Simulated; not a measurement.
Single-point calculation, with input and output: AlBSiH4O

System: AlBSiH4O.
Method: RKS PBE-D4/def2-TZVPP.

The geometry comes from this level: PBE0-D4/def2-TZVP.

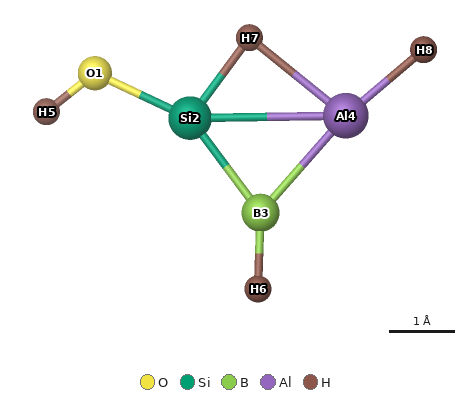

The structure as given in the input (ball-and-stick view, seen on its broad side; atoms are numbered from 1 in the order of the input). Sticks mark near contacts.

### Input file
```yaml
crystal:
  periodic: [false, false, false]
  atoms:
    - {symbol: O, position_ang: [0.189914, 1.573851, -0.736831]}
    - {symbol: Si, position_ang: [-0.196308, 0.109842, -0.108312]}
    - {symbol: B, position_ang: [-0.935945, -0.951795, 1.194838]}
    - {symbol: Al, position_ang: [-0.267479, -2.312769, -0.115185]}
    - {symbol: H, position_ang: [-0.067028, 2.341510, -0.219625]}
    - {symbol: H, position_ang: [-1.498522, -0.884138, 2.235714]}
    - {symbol: H, position_ang: [0.364250, -0.841787, -1.195707]}
    - {symbol: H, position_ang: [0.175656, -3.545946, -1.002403]}
basis:
  gaussian: {orbitals: def2-TZVPP}
hamiltonian: {xc: pbe, dispersion: d4}
```

Launch command:
```bash
dft run in.yaml --threads 2 --pin off --events-out ev --progress --plain --max-ram 4352MiB
```

### Output
```
Functional definition: PBE
  name "PBE"
  cite "Perdew, Burke & Ernzerhof, Phys. Rev. Lett. 77, 3865 (1996) doi:10.1103/PhysRevLett.77.3865"
  parent pbe
  parameter kappa = 0.804
  parameter beta = 0.06672455060314922
  exchange = pbe_x(kappa = kappa, mu = beta*pi^2/3)
  correlation = pbe_c(beta = beta)
1113 factors; their error is unknown
mean field evaluation 1: about -17237.3308 eV, gradient 8.0e1 eV
mean field evaluation 2: about -17184.2360 eV, gradient 1.5e2 eV
mean field evaluation 4: about -17249.6495 eV, gradient 3.0e1 eV
mean field evaluation 8: about -17252.7548 eV, gradient 3.7e-1 eV
mean field evaluation 16: about -17252.7309 eV, gradient 7.3e-5 eV
mean field -17252.73086824 eV, -634.0261650868 hartree, gradient 7.3e-5 eV, S^2 0.000000; 0 other end points of the search recorded, 0 dependent functions left out
reference -17252.73091254 eV, -634.0261667149 hartree; 22, 22 occupied and 180, 180 virtual orbitals, 1113 factors
Total energy: -17252.89152032 eV, -634.0320689419 hartree
```

### Key numbers

```csv
quantity,value
outcome,converged
total energy,−17252.8915 eV
mean-field energy,−17252.7309 eV
dispersion energy,−0.1606 eV
SCF solution under orbital rotations,stable
hardware,"2 threads of Arm Neoverse V2, 95 GiB of memory available, shared host"
wall time,2.4 s (CPU time 4.6 s)
peak memory,0.22 GiB
```
